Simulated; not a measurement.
**Al2H3O: single-point calculation**

The run: single-point calculation of Al2H3O, multiplicity 2. Method and program: UKS wB97M-V/def2-TZVPP.

The geometry comes from this level: PBE0-D4/def2-TZVP.

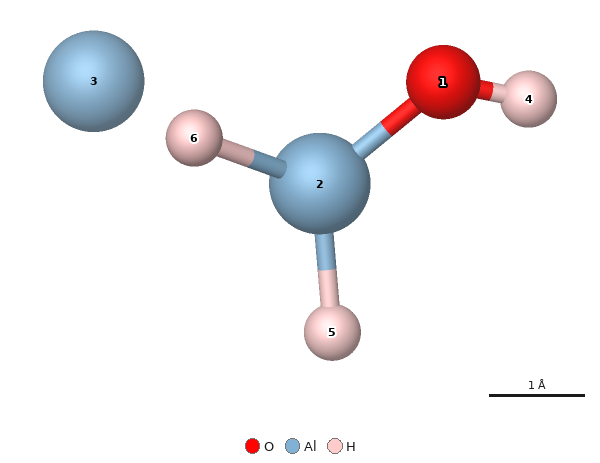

The input geometry (ball-and-stick view, seen on its broad side; atoms are numbered from 1 in the order of the input). Sticks mark near contacts.

**Input file**
```yaml
crystal:
  periodic: [false, false, false]
  atoms:
    - {symbol: O, position_ang: [-1.403488, -0.695211, -0.661058]}
    - {symbol: Al, position_ang: [-0.254911, 0.561074, -0.618971]}
    - {symbol: Al, position_ang: [1.891737, 0.220954, 0.954108]}
    - {symbol: H, position_ang: [-1.874392, -0.958295, -1.449225]}
    - {symbol: H, position_ang: [-0.176345, 1.763450, -1.650734]}
    - {symbol: H, position_ang: [0.061954, 0.980874, 0.997109]}
basis:
  gaussian: {orbitals: def2-TZVPP}
magnetization: {spin_polarized: true, initial_magnetization: 1}
hamiltonian: {xc: {name: wB97M-V}}
```

Launched with:
```bash
dft run in.yaml --threads 2 --pin off --events-out ev --progress --plain --max-ram 4352MiB
```

**The program's output**
```
Functional definition: wB97M-V
  name "wB97M-V"
  cite "Mardirossian & Head-Gordon, J. Chem. Phys. 144, 214110 (2016) doi:10.1063/1.4952647"
  cite "Becke, J. Chem. Phys. 107, 8554 (1997) doi:10.1063/1.475007"
  cite "Vydrov & Van Voorhis, J. Chem. Phys. 133, 244103 (2010) doi:10.1063/1.3521275"
  # Of w^i u^j: cxij and so on, Table III.
  parameter omega = 0.3/bohr
  parameter cx = 0.15
  parameter cx01 = 1.007
  parameter cx10 = 0.259
  parameter css00 = 0.443
  parameter css04 = -1.437
  parameter css10 = -4.535
  parameter css20 = -3.390
  parameter css43 = 4.278
  parameter cos00 = 1.000
  parameter cos10 = 1.358
  parameter cos20 = 2.924
  parameter cos21 = -8.812
  parameter cos60 = -1.390
  parameter cos61 = 9.142
  parameter b = 6.0
  parameter c = 0.01
  gx(w, u) = 1 - cx + cx01*u + cx10*w
  gss(w, u) = css00 + css04*u^4 + css10*w + css20*w^2 + css43*w^4*u^3
  gos(w, u) = cos00 + cos10*w + (cos20 + cos21*u)*w^2 + (cos60 + cos61*u)*w^6
  exchange = spin_sum(e_x_unif_sr(omega)*gx(b97_w, b97_u_x)) + cx*exact_x_sr(omega) + exact_x_lr(omega)
  correlation = spin_sum(e_c_pw_mod_same_spin*gss(b97_w, b97_u_same))
      + integral(e_c_pw_mod_opposite_spin*gos(b97_w_opposite, b97_u_opposite)) + vv10(b, c)
872 factors; their error is unknown
216 factors; integrals over basis functions are off by at most 2.5e-5 eV
mean field evaluation 1: about -15283.5093 eV, gradient 3.8e1 eV
mean field evaluation 2: about -15280.1665 eV, gradient 5.1e1 eV
mean field evaluation 4: about -15289.0954 eV, gradient 8.6e-1 eV
mean field evaluation 8: about -15289.1207 eV, gradient 1.0e-1 eV
mean field evaluation 16: about -15289.1334 eV, gradient 3.6e-3 eV
mean field -15289.13340722 eV, -561.8652893684 hartree, gradient 5.2e-5 eV, S^2 0.752715; 2 other end points of the search recorded, 0 dependent functions left out
reference -15289.13345424 eV, -561.8652910964 hartree; 19, 18 occupied and 138, 139 virtual orbitals, 872 factors
Total energy: -15289.13345424 eV, -561.8652910964 hartree
```

**Summary**

| quantity | value |
| --- | --- |
| outcome | converged |
| total energy | −15289.1335 eV |
| ⟨S²⟩ | 0.753 |
| SCF solution under orbital rotations | stable |
| hardware | 2 threads of Intel Xeon @ 2.50GHz, 31 GiB of memory available, shared host |
| wall time | 13 s (CPU time 24 s) |
| peak memory | 0.55 GiB |
